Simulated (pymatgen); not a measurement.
# CaMn₃V₄O₁₂ seen with X-rays and with neutrons

CaMn₃V₄O₁₂, cubic, space group Im3̄ (No. 204), with a = 7.534 Å (computed by DFT). Both patterns were computed from this one structure by kinematic theory, for Cu Kα radiation (1.5418 Å) and neutrons of 2.0775 Å (nuclear scattering alone). The axis Q = 4π sin θ/λ doesn’t depend on the wavelength, so lines of the same planes stand at the same place.

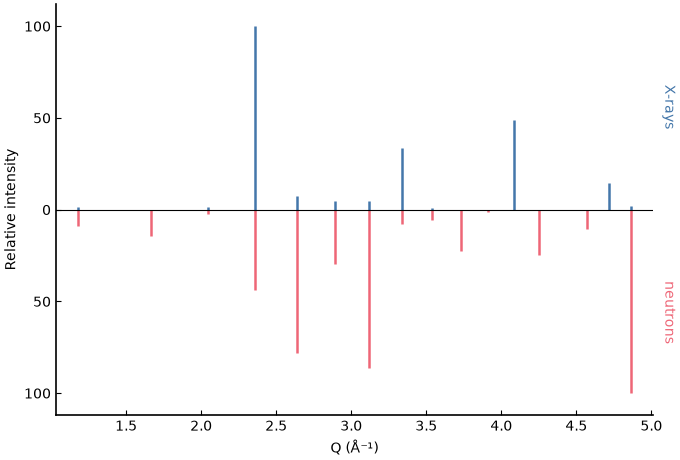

In the range that both cover, (220) (d = 2.664 Å) is the strongest line with X-rays and (503) (d = 1.292 Å) with neutrons. (503) goes from 2 % with X-rays to 100 % with neutrons. (220) goes from 100 % with X-rays to 44 % with neutrons. X-rays scatter from electrons, so Mn with 25 of them outweighs O with 8, and the atoms' scattering falls off towards high Q. Neutrons scatter from nuclei, without such a fall-off, and with scattering lengths that have nothing to do with the number of electrons: −3.7 fm for Mn, −0.4 fm for V, 4.7 fm for Ca and 5.8 fm for O. The negative sign of Mn and V means a phase opposite to that of the other nuclei. Both patterns are scaled to their strongest line in the range shown; lines under about 1 % are missing. The run says nothing on whether this crystal structure is the stable one.

Measured cost of the runs behind these results (pymatgen, CaMn3V4O12), all on 1 thread of Arm Neoverse V2, shared host:

| run | wall time |
| --- | --- |
| X-ray powder pattern | 1.5 s |
| neutron powder pattern | 1.3 s |
